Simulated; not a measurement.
# Vibrational modes of TaP

TaP in the tetragonal space group I4₁md, a = 3.291 Å and c = 11.205 Å. The arrows show how the atoms move in two of the vibrations at the zone centre; half a period later all arrows turn round. Modes computed with LDA by linear response (a plane-wave cutoff of 420 eV and 22 × 22 × 22 k-points), at the computed lattice constants.

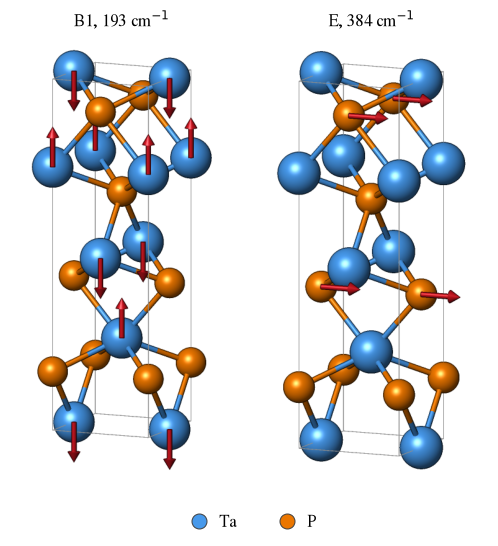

- The B1 mode at 193 cm⁻¹: Ta has 100 % of the kinetic energy.
- The E mode at 384 cm⁻¹ is twofold, so the motion can also point elsewhere; in it P has 92 % of the kinetic energy.

The run (DFPT phonons, LDA, TaP, 4 atoms, k-mesh 22×22×22, cutoff 420 eV) took 8.2 min on 4 threads of Intel Xeon Platinum 8488C (Sapphire Rapids), shared host.
